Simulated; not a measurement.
# GeH4OF (charge +1): single-point calculation

- system: GeH4OF, charge +1, SMILES [OH2+][GeH2][F]
- method: RKS PBE-D4/def2-TZVPP

The geometry is a minimum found at another level. The geometry comes from this level: PBE0-D4/def2-TZVP.

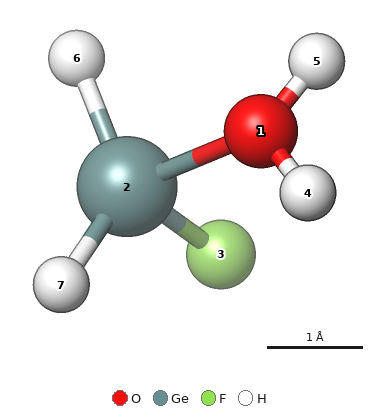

Fig. 1: The structure as given in the input (ball-and-stick view, seen at a tilt; atoms are numbered from 1 in the order of the input). Sticks mark near contacts. Bond lengths as drawn: F–Ge 1.70 Å, Ge–H 1.52 Å, Ge–O 1.96 Å and H–O 0.97 Å.

Input:
```yaml
crystal:
  periodic: [false, false, false]
  atoms:
    - {symbol: O, position_ang: [-0.664699, 0.397728, -0.777940]}
    - {symbol: Ge, position_ang: [0.699862, -0.160636, 0.517668]}
    - {symbol: F, position_ang: [-0.231353, -1.281439, 1.386435]}
    - {symbol: H, position_ang: [-0.953064, -0.205551, -1.480893]}
    - {symbol: H, position_ang: [-1.415852, 0.944811, -0.499207]}
    - {symbol: H, position_ang: [0.883326, 1.140745, 1.273856]}
    - {symbol: H, position_ang: [1.681781, -0.835657, -0.419920]}
basis:
  gaussian: {orbitals: def2-TZVPP}
total_charge: 1
hamiltonian: {xc: pbe, dispersion: d4}
```

Command:
```bash
dft run in.yaml --threads 2 --pin off --events-out ev --progress --plain --max-ram 4352MiB
```

The program's output:
```
Functional definition: PBE
  name "PBE"
  cite "Perdew, Burke & Ernzerhof, Phys. Rev. Lett. 77, 3865 (1996) doi:10.1103/PhysRevLett.77.3865"
  parent pbe
  parameter kappa = 0.804
  parameter beta = 0.06672455060314922
  exchange = pbe_x(kappa = kappa, mu = beta*pi^2/3)
  correlation = pbe_c(beta = beta)
901 factors; their error is unknown
mean field evaluation 1: about -61310.9624 eV, gradient 1.2e2 eV
mean field evaluation 2: about -61151.3492 eV, gradient 2.9e2 eV
mean field evaluation 4: about -61327.5430 eV, gradient 3.8e1 eV
mean field evaluation 8: about -61329.5644 eV, gradient 1.3e-1 eV
mean field evaluation 16: about -61329.5516 eV, gradient 1.3e-4 eV
mean field -61329.55161845 eV, -2253.8194513147 hartree, gradient 1.7e-5 eV, S^2 0.000000; 0 other end points of the search recorded, 0 dependent functions left out
reference -61329.55164941 eV, -2253.8194524526 hartree; 26, 26 occupied and 140, 140 virtual orbitals, 901 factors
Total energy: -61329.62451614 eV, -2253.8221302556 hartree
```

Key numbers:

```csv
quantity,value
outcome,converged
total energy,−61329.6245 eV
mean-field energy,−61329.5516 eV
dispersion energy,−0.0729 eV
SCF solution under orbital rotations,stable
hardware,"2 threads of AMD EPYC, 23 GiB of memory available, shared host"
wall time,0.65 s (CPU time 1.1 s)
peak memory,0.18 GiB
```
